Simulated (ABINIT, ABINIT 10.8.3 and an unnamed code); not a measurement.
**Do two plane-wave codes agree on AlGaN2 (P-4m2)?**

Wanted: a cross-check of GW on AlGaN2 (P-4m2) between programs and kinds of potentials.

Method: LDA and many-body steps on it, plane waves, in ABINIT 10.8.3 and the unnamed code.

### Step 1. The structure

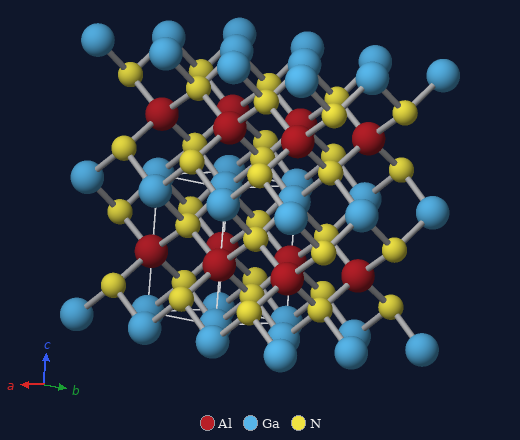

Start, viewed from a free direction; aluminium red, gallium blue, nitrogen yellow. 2×3×2 cells are drawn. Some periodic images of atoms are drawn too.

The cell and positions are those that the Materials Project relaxed with its own functionals (PBE, PBE+U or r2SCAN), kept fixed.

### Step 2. Empty states on the mesh, 4×4×2 mesh, 95 bands

This step: ABINIT 10.8.3; DFT, LDA, plane waves, norm-conserving pseudopotentials.

The sums over transitions need many empty states on a uniform mesh; this step solves for them.

run.abi reads:

```
acell 3*1.0 Angstrom
rprim 
  3.140877048700 0.000000000000 0.000000000000
  0.000000000000 3.140877048700 0.000000000000
  0.000000000000 0.000000000000 4.423837940000
ntypat 3
znucl 13 31 7
natom 4
typat 1 2 3 3
xred 
  0.500000000000 0.500000000000 0.500000000000
  0.000000000000 0.000000000000 0.000000000000
  0.500000000000 0.000000000000 0.738264810000
  0.000000000000 0.500000000000 0.261735190000
pp_dirpath "pseudos"
pseudos "Al.upf, Ga.upf, N.upf"
ecut 45
ngkpt 4 4 2
nshiftk 1
shiftk 0 0 0
kptopt 1
chksymbreak 0
iscf -2
irdden 1
istwfk *1
nband 95
nbdbuf 8
tolwfr 1e-09
nstep 60
prtvol 0
indata_prefix "in"
outdata_prefix "out"
tmpdata_prefix "tmp"
```

On the command line:

```console
$ OMP_NUM_THREADS=1 mpirun -n 4 abinit run.abi > log
```

Numbers of over 12 decimals in the logs are rounded to 6 here.

Log:

```text
.Version 10.8.3 of ABINIT. v10.8.2 released Aug 2026.

 Symmetries : space group P-4 m 2 (#115); Bravais tP (primitive tetrag.)
[... echo of the input left out ...]
== DATASET  1 ==================================================================
-   mpi_nproc: 4, omp_nthreads: 1 (-1 if OMP is not activated)

--- !DatasetInfo
iteration_state: {dtset: 1, }
dimensions: {natom: 4, nkpt: 12, mband: 95, nsppol: 1, nspinor: 1, nspden: 1, mpw: 4296, }
cutoff_energies: {ecut:  45.0, pawecutdg:  -1.0, }
[...]
2.51452    2.51452    2.51618    2.58936    2.61148    2.61148    2.62952    2.63464
   2.63464    2.68761    2.69361    2.75421    2.75688    2.79065    2.81251    2.81251
   2.83976    2.84398    2.85133    2.85134    2.85388    2.87513    2.88390
 prteigrs : prtvol=0 or 1, do not print more k-points.

== END DATASET(S) ==============================================================
================================================================================

 -outvars: echo values of variables after computation  --------
            nband          95
             nkpt          12
          spgroup         115
 [... the other variables as echoed above ...]

 Calculation completed.
```

It took 37 s on 4 MPI ranks of Arm Neoverse V1, shared host; peak memory 0.34 GiB.

This step gave:

| Quantity | Value |
| --- | --- |
| gap | 2.872 eV |
| k of the valence top | 0, 0, 0 |
| k of the conduction bottom | 0, 0, 0 |
| least direct gap | 2.872 eV |
| k points computed | 12 |
| lowest point of the top converged band, above the valence top | 66.3914 eV |

On this mesh the gap is 2.872 eV.

The density comes from a self-consistent run that is not shown.

### Step 3. Screening, 4×4×2 mesh, 45 bands, screening to 114.3 eV

The RPA dielectric matrix is built and inverted for each q.

This step: RPA screening on LDA, plane waves, norm-conserving pseudopotentials.

run.abi: that of step 2 with these lines changed.

```diff
@@ -22,10 +22,11 @@
 chksymbreak 0
-iscf -2
-irdden 1
 istwfk *1
-nband 95
-nbdbuf 8
-tolwfr 1e-09
-nstep 60
-prtvol 0
+occopt 1
+irdwfk 1
+optdriver 3
+nband 45
+ecuteps 4.2
+inclvkb 2
+awtr 1
+symchi 1
 indata_prefix "in"
```

Log:

```text
.Version 10.8.3 of ABINIT. v10.8.2 released Aug 2026.

 Symmetries : space group P-4 m 2 (#115); Bravais tP (primitive tetrag.)
[... echo of the input left out ...]
== DATASET  1 ==================================================================
-   mpi_nproc: 4, omp_nthreads: 1 (-1 if OMP is not activated)

--- !DatasetInfo
iteration_state: {dtset: 1, }
dimensions: {natom: 4, nkpt: 12, mband: 45, nsppol: 1, nspinor: 1, nspden: 1, mpw: 4296, }
cutoff_energies: {ecut:  45.0, pawecutdg:  -1.0, }
electrons: {nelect:   3.40000000E+01, charge:   0.00000000E+00, occopt:   1.00000000E+00, tsmear:   1.00000000E-02, }

 SCREENING: Calculation of the susceptibility and dielectric matrices

 Based on a program developped by R.W. Godby, V. Olevano, G. Onida, and L. Reining.
 Incorporated in ABINIT by V. Olevano, G.-M. Rignanese, and M. Torrent.
.Using double precision arithmetic ; gwpc =  8

[... cell and pseudopotentials left out ...]
--------------------------------------------------------------------------------

 ==== K-mesh for the wavefunctions ====
 Number of points in the irreducible wedge :    12
[... list of points left out ...]
 Together with  8 symmetry operations and time-reversal symmetry
 yields    32 points in the full Brillouin Zone.

 ==== Q-mesh for the screening function ====
 Number of points in the irreducible wedge :    12
[... list of points left out ...]
 Together with  8 symmetry operations and time-reversal symmetry
 yields    32 points in the full Brillouin Zone.

 setmesh: FFT mesh size selected  =    24x   24x   36
          total number of points  =        20736

 vcoul_init : cutoff-mode = AUXILIARY_FUNCTION
 q-points for optical limit:   1
     1)      0.000010    0.000020    0.000030

- screening: taking advantage of time-reversal symmetry
- Maximum band index for partially occupied states nbvw = 17
- Remaining bands to be divided among processors   nbcw = 28
- Number of bands treated by each node ~7

 Number of electrons calculated from density =   34.0000; Expected =   34.0000
 average of density, n =  0.115447
 r_s =    1.2740
 omega_plasma =   32.7753 [eV]

 calculating chi0 at frequencies [eV] :
  1    0.000000E+00    0.000000E+00
  2    0.000000E+00    3.277527E+01

--------------------------------------------------------------------------------
  q-point number  1        q = ( 0.000000, 0.000000, 0.000000) [r.l.u.]
--------------------------------------------------------------------------------
[... chi0 elements left out ...]
 For q-point:  0.000010 0.000020 0.000030
  dielectric constant =   5.4358
  dielectric constant without local fields =   5.8815

  Average fulfillment of the sum rule on Im[epsilon] for q-point    1 :     26.23  [%]
[... wings left out ...]
  q-point number  2        q = ( 0.250000, 0.000000, 0.000000) [r.l.u.]
--------------------------------------------------------------------------------
[... chi0 elements left out ...]
  Average fulfillment of the sum rule on Im[epsilon] for q-point    2 :     36.89  [%]

 [... 10 further q-points ...]
```

Elapsed: 16 s, on 4 MPI ranks; peak memory 0.73 GiB; 65 s of CPU time.

Numbers from this step:

```yaml
eps_infinity_with_local_fields_on_this_mesh_along_the_program_s_q_direction: 5.436
the_same_without_local_fields: 5.881
plasma_frequency: 32.78 eV
plane_waves_in_the_screening_matrix: 123
```

Local fields lower ε∞ by 8 %. On a Γ-centred mesh this coarse the value itself is usually too large, while a short band sum pulls it down.

### Step 4. ABINIT, norm-conserving, Godby-Needs plasmon pole

The self-energy is evaluated for the states that the input lists, and the levels follow from it, in one-shot runs by the linearised quasiparticle equation.

This step: G0W0 on LDA, plane waves, norm-conserving pseudopotentials.

run.abi: that of step 3 with these lines changed.

```diff
@@ -25,8 +25,15 @@
 irdwfk 1
-optdriver 3
+optdriver 4
 nband 45
+gwcalctyp 0
+ecutsigx 45
+symsigma 1
+nkptgw 1
+kptgw 
+  0.0000000000 0.0000000000 0.0000000000
+bdgw 
+  16 19
 ecuteps 4.2
-inclvkb 2
-awtr 1
-symchi 1
+irdscr 1
+ppmodel 1
 indata_prefix "in"
```

Log:

```text
.Version 10.8.3 of ABINIT. v10.8.2 released Aug 2026.

 Symmetries : space group P-4 m 2 (#115); Bravais tP (primitive tetrag.)
[... echo of the input left out ...]
== DATASET  1 ==================================================================
-   mpi_nproc: 4, omp_nthreads: 1 (-1 if OMP is not activated)

--- !DatasetInfo
iteration_state: {dtset: 1, }
dimensions: {natom: 4, nkpt: 12, mband: 45, nsppol: 1, nspinor: 1, nspden: 1, mpw: 4296, }
cutoff_energies: {ecut:  45.0, pawecutdg:  -1.0, }
electrons: {nelect:   3.40000000E+01, charge:   0.00000000E+00, occopt:   1.00000000E+00, tsmear:   1.00000000E-02, }

 SIGMA: Calculation of the GW corrections

 Based on a program developped by R.W. Godby, V. Olevano, G. Onida, and L. Reining.
 Incorporated in ABINIT by V. Olevano, G.-M. Rignanese, and M. Torrent.
.Using double precision arithmetic ; gwpc =  8

[... cell and pseudopotentials left out ...]
--------------------------------------------------------------------------------

 ==== K-mesh for the wavefunctions ====
 Number of points in the irreducible wedge :    12
[... list of points left out ...]
 Together with  8 symmetry operations and time-reversal symmetry
 yields    32 points in the full Brillouin Zone.

 ==== Q-mesh for screening function ====
 Number of points in the irreducible wedge :    12
[... list of points left out ...]
 Together with  8 symmetry operations and time-reversal symmetry
 yields    32 points in the full Brillouin Zone.

 vcoul_init : cutoff-mode = AUXILIARY_FUNCTION
 q-points for optical limit:   1
     1)      0.000010    0.000020    0.000030
 setmesh: FFT mesh size selected  =    36x   36x   54
          total number of points  =        69984

 Number of electrons calculated from density =   34.0000; Expected =   34.0000
 average of density, n =  0.115447
 r_s =    1.2740
 omega_plasma =   32.7753 [eV]

 === KS Band Gaps ===
  >>>> For spin  1
   Minimum direct gap =   2.8720 [eV], located at k-point      :   0.0000  0.0000  0.0000
   Fundamental gap    =   2.8720 [eV], Top of valence bands at :   0.0000  0.0000  0.0000
                                       Bottom of conduction at :   0.0000  0.0000  0.0000
 SIGMA fundamental parameters:
 PLASMON POLE MODEL  1
 number of plane-waves for SigmaX                 4201
 number of plane-waves for SigmaC and W            123
 number of plane-waves for wavefunctions          4201
 number of bands                                    45
 number of independent spin polarizations            1
 number of spinorial components                      1
 number of k-points in IBZ                          12
 number of q-points in IBZ                          12
 number of symmetry operations                       8
 number of k-points in BZ                           32
 number of q-points in BZ                           32
 number of frequencies for dSigma/dE                 9
 frequency step for dSigma/dE [eV]                0.25
 number of omega for Sigma on real axis              0
 max omega for Sigma on real axis  [eV]           0.00
 zcut for avoiding poles [eV]                     0.10

 EPSILON^-1 parameters (SCR file):
 dimension of the eps^-1 matrix on file            123
 dimension of the eps^-1 matrix used               123
 number of plane-waves for wavefunctions          4201
 number of bands                                    45
 number of q-points in IBZ                          12
 number of frequencies                               2
 number of real frequencies                          1
 number of imag frequencies                          1

 matrix elements of self-energy operator (all in [eV])

 Perturbative Calculation

--- !SelfEnergy_ee
iteration_state: {dtset: 1, }
kpoint     : [   0.000,    0.000,    0.000, ]
spin       : 1
KS_gap     :    2.872
QP_gap     :    4.179
Delta_QP_KS:    1.307
data: !SigmaeeData |
     Band     E0 <VxcDFT>   SigX SigC(E0)      Z dSigC/dE  Sig(E)    E-E0       E
       16   6.057 -17.927 -21.690   3.723   0.794  -0.259 -17.959  -0.032   6.024
       17   6.057 -17.927 -21.690   3.723   0.794  -0.259 -17.959  -0.032   6.024
       18   8.929 -13.963  -9.273  -3.134   0.819  -0.222 -12.689   1.274  10.203
       19   9.588 -11.842  -7.310  -3.275   0.835  -0.198 -10.792   1.050  10.637

== END DATASET(S) ==============================================================
================================================================================

 -outvars: echo values of variables after computation  --------
           etotal      0.0000000000E+00
            nband          45
             nkpt          12
          spgroup         115
 [... the other variables as echoed above ...]

 Calculation completed.
```

Elapsed: 4.1 s, on 4 MPI ranks; peak memory 0.37 GiB.

This step gave:

- G0W0 gap on the points computed: 4.179 eV
- starting gap on the mesh: 2.872 eV
- k of the valence top: 0, 0, 0
- k of the conduction bottom: 0, 0, 0
- Z at the valence top: 0.794
- Z at the conduction bottom: 0.819
- least direct G0W0 gap on the computed points: 4.179 eV

The gap on the mesh goes from 2.87 eV to 4.18 eV, a correction of +1.31 eV.

### Step 5. Screening, 4×4×2 mesh, 45 bands, screening to 114.3 eV

This step: RPA screening on LDA, plane waves, norm-conserving pseudopotentials.

run.abi: that of step 4 with these lines changed.

```diff
@@ -25,15 +25,14 @@
 irdwfk 1
-optdriver 4
+optdriver 3
 nband 45
-gwcalctyp 0
-ecutsigx 45
-symsigma 1
-nkptgw 1
-kptgw 
-  0.0000000000 0.0000000000 0.0000000000
-bdgw 
-  16 19
 ecuteps 4.2
-irdscr 1
-ppmodel 1
+inclvkb 2
+awtr 1
+symchi 1
+gwcalctyp 2
+nfreqre 16
+freqremax 40 eV
+nfreqim 8
+spmeth 1
+nomegasf 120
 indata_prefix "in"
```

Log:

```text
.Version 10.8.3 of ABINIT. v10.8.2 released Aug 2026.

 Symmetries : space group P-4 m 2 (#115); Bravais tP (primitive tetrag.)
[... echo of the input left out ...]
== DATASET  1 ==================================================================
-   mpi_nproc: 4, omp_nthreads: 1 (-1 if OMP is not activated)

--- !DatasetInfo
iteration_state: {dtset: 1, }
dimensions: {natom: 4, nkpt: 12, mband: 45, nsppol: 1, nspinor: 1, nspden: 1, mpw: 4296, }
cutoff_energies: {ecut:  45.0, pawecutdg:  -1.0, }
electrons: {nelect:   3.40000000E+01, charge:   0.00000000E+00, occopt:   1.00000000E+00, tsmear:   1.00000000E-02, }

 SCREENING: Calculation of the susceptibility and dielectric matrices

 Based on a program developped by R.W. Godby, V. Olevano, G. Onida, and L. Reining.
 Incorporated in ABINIT by V. Olevano, G.-M. Rignanese, and M. Torrent.
.Using double precision arithmetic ; gwpc =  8

[... cell and pseudopotentials left out ...]
--------------------------------------------------------------------------------

 ==== K-mesh for the wavefunctions ====
 Number of points in the irreducible wedge :    12
[... list of points left out ...]
 Together with  8 symmetry operations and time-reversal symmetry
 yields    32 points in the full Brillouin Zone.

 ==== Q-mesh for the screening function ====
 Number of points in the irreducible wedge :    12
[... list of points left out ...]
 Together with  8 symmetry operations and time-reversal symmetry
 yields    32 points in the full Brillouin Zone.

 setmesh: FFT mesh size selected  =    24x   24x   36
          total number of points  =        20736

 vcoul_init : cutoff-mode = AUXILIARY_FUNCTION
 q-points for optical limit:   1
     1)      0.000010    0.000020    0.000030

- screening: taking advantage of time-reversal symmetry
- Maximum band index for partially occupied states nbvw = 17
- Remaining bands to be divided among processors   nbcw = 28
- Number of bands treated by each node ~7

 Number of electrons calculated from density =   34.0000; Expected =   34.0000
 average of density, n =  0.115447
 r_s =    1.2740
 omega_plasma =   32.7753 [eV]

 calculating chi0 at frequencies [eV] :
  1    0.000000E+00    0.000000E+00
  2    2.666667E+00    0.000000E+00
  3    5.333333E+00    0.000000E+00
[...]
23    0.000000E+00    8.347290E+01
 24    0.000000E+00    1.175307E+02

--------------------------------------------------------------------------------
  q-point number  1        q = ( 0.000000, 0.000000, 0.000000) [r.l.u.]
--------------------------------------------------------------------------------
[... chi0 elements left out ...]
  [... further frequencies ...]

 No. of calculated frequencies >  15, stop printing
 For q-point:  0.000010 0.000020 0.000030
  dielectric constant =   5.5308
  dielectric constant without local fields =   5.9882

  Average fulfillment of the sum rule on Im[epsilon] for q-point    1 :     26.23  [%]
[... wings left out ...]
  q-point number  2        q = ( 0.250000, 0.000000, 0.000000) [r.l.u.]
--------------------------------------------------------------------------------
[... chi0 elements left out ...]
  [... further frequencies ...]

 No. of calculated frequencies >  15, stop printing
  Average fulfillment of the sum rule on Im[epsilon] for q-point    2 :     36.89  [%]

 [... 10 further q-points ...]
```

Run time: 19 s. Hardware: 4 MPI ranks; peak memory 0.91 GiB.

This step gave:

```yaml
eps_infinity_with_local_fields_on_this_mesh_along_the_program_s_q_direction: 5.531
the_same_without_local_fields: 5.988
plasma_frequency: 32.78 eV
plane_waves_in_the_screening_matrix: 123
```

(Part 1 of 2 ends here.)

[Paths, hosts, dates, memory and timing lines, banners, echoed tables and standing remarks are left out of the program output.]

[Logs are printed without paths, hosts, clocks, repeated set-up lines and the standing remarks that a program may print on its own settings, such as how far it seeks lower states.]

[Runs of the session that timed out or met a known fault of the program may be left out.]

[Hosts, paths, dates, database ids (printed as entryN), source tags and the programs' standing remarks are cut or masked in the printed files.]

[G0W0 gaps are taken among the corrected bands and points alone; a level outside them can change the order at an edge.]

[Where the unnamed code stands beside ABINIT at settings called matched, ABINIT's density can come from a denser mesh and the files from another edition; pairs whose starting gaps differed by over 0.03 eV were left out, so agreement reads better than it is.]
